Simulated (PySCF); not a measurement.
# PF3 (phosphorus trifluoride) at wB97M-V/6-311+G(d,p)

Aim: the energy change on altering one bond length of PF3 (phosphorus trifluoride) at wB97M-V/6-311+G**, from 2 runs. Input form: a Python script.

The results are computed with PySCF 2.14.0.

3 further runs of the same task are left out: 3 set aside as unsound or not needed. Runs told in other sessions of the task aren't counted.

**The experiment to reproduce.**

NIST CCCBDB quotes, for the gas: dipole moment 1.03 D.

The runs below are set against these values where they give the same quantity.

### Step 1. The molecule

PF3 has 4 atoms, charge 0, and is taken as a singlet. As SMILES, `FP(F)F`. Geometry: relaxed at PBE0-D4/def2-TZVP.

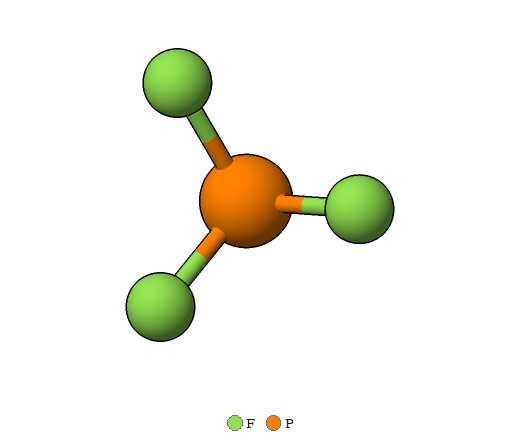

Viewed from a chosen angle; fluorine green, phosphorus orange.

### Step 2. A single-point energy at wB97M-V/6-311+G(d,p)

The input, input.py:

```python
from pyscf import gto, dft

system = gto.Mole()
system.atom = 'F 0.834400 -0.663200 0.874500; P -0.297500 0.314600 0.392300; F -1.061900 -0.696500 -0.536900; F 0.525000 1.045200 -0.730000'
system.basis = '6-311+g**'
system.charge = 0
system.verbose = 3
system.max_memory = 1860
system.build()

mf = dft.RKS(system, xc='wb97m-v')
mf.conv_tol = 1e-10
mf.nlcgrids.level = 1
mf.grids.level = 5
mf.kernel()
if not mf.converged:
    mf = mf.newton().run(mf.mo_coeff, mf.mo_occ)

e_final = mf.e_tot
print('Final energy', e_final)
```

Started as:

```
$ OMP_NUM_THREADS=1 python input.py
```

Output:

```text
converged SCF energy = -640.986320339804
Final energy -640.9863203398045
```

It took 49 s on 1 thread of Arm Neoverse V2, shared host; peak memory 0.53 GiB.

### Step 3. The distorted shape

The input, input.py:

```python
from pyscf import gto, dft

system = gto.Mole()
system.atom = '''
F        0.423128      -1.028519       1.435680
P       -0.708772      -0.050719       0.953480
F       -1.473172      -1.061819       0.024280
F        0.525000       1.045200      -0.730000
'''
system.verbose = 3
system.spin = 0
system.basis = '6-311+g**'
system.max_memory = 1860
system.build()

ks = dft.RKS(system, xc='wb97m-v')
ks.grids.level = 5
ks.nlcgrids.level = 1
ks.conv_tol = 1e-10
ks.kernel()
if not ks.converged:
    ks = ks.newton().run(ks.mo_coeff, ks.mo_occ)

e_tot = ks.e_tot
print('E = %.10f Eh' % e_tot)
```

Started as:

```
$ OMP_NUM_THREADS=1 python input.py
```

Output:

```text
converged SCF energy = -640.887675136232
E = -640.8876751362 Eh
```

It took 64 s on 1 thread of Arm Neoverse V2, shared host; peak memory 0.53 GiB.

### Step 4. Results

At wB97M-V/6-311+G**:

| quantity | value |
| --- | --- |
| first shape: total energy | -640.98632 Eh |
| first shape: dipole moment | 1.44 D |
| first shape: HOMO energy | -11.80 eV |
| first shape: LUMO energy | 0.90 eV |
| first shape: HOMO–LUMO gap | 12.70 eV |
| distorted shape: total energy | -640.88768 Eh |
| distorted shape: dipole moment | 5.38 D |
| distorted shape: HOMO energy | -11.79 eV |
| distorted shape: LUMO energy | -2.03 eV |
| distorted shape: HOMO–LUMO gap | 9.77 eV |
| energy change with the P2–F4 bond stretched from 1.572 to 2.357 Å | 2.684 eV |

What this shows: With the P2–F4 bond stretched from 1.572 to 2.357 Å the energy rises by 2.68 eV (62 kcal/mol). The first shape isn't relaxed at this level, so the change isn't measured from a minimum. The measured dipole moment is 1.03 D (NIST CCCBDB); the computed value is 0.41 D (40 %) too high.
